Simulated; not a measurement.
# C on the O site in SrO: how the atoms around it move

C on the O site in SrO, a crystal with space group Fm3̄m: neutral, in a supercell of 54 atoms. The atoms were relaxed with r²SCAN.

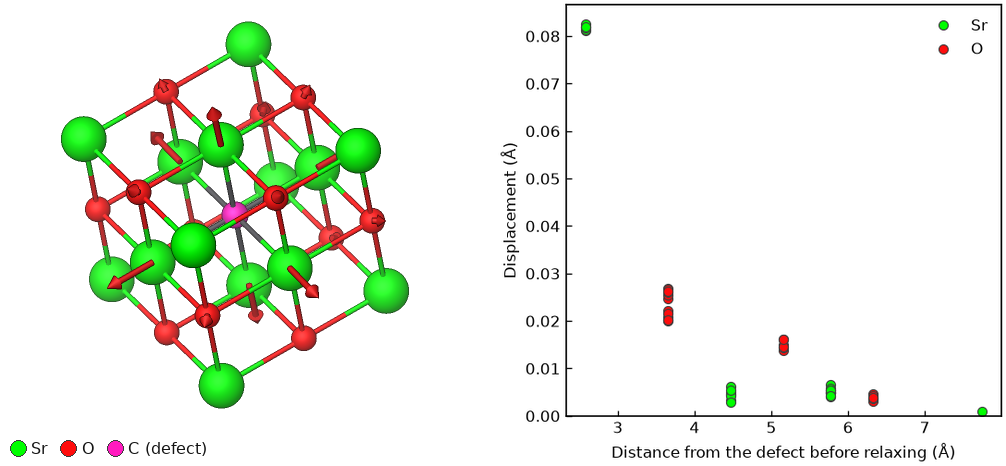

Left: the surroundings of the defect before relaxing, with arrows 18 times as long as the displacements. Right: how far each other atom moves.

The nearest neighbours of the C atom are six Sr. Their distance from it grows from 2.58 to 2.66 Å on average. The largest displacement of another atom is 0.08 Å; beyond 5.5 Å, half the shortest distance between a defect and its periodic image, no atom moves by more than 0.01 Å.

Cost of the run (relaxation of atoms, r2SCAN, Sr27CO26, 54 atoms, k-mesh 1×1×1, cutoff 500 eV): 2.4 min of wall time on 4 threads of Intel Xeon Platinum 8223CL at 3.00GHz (Skylake/Cascade Lake), shared host.
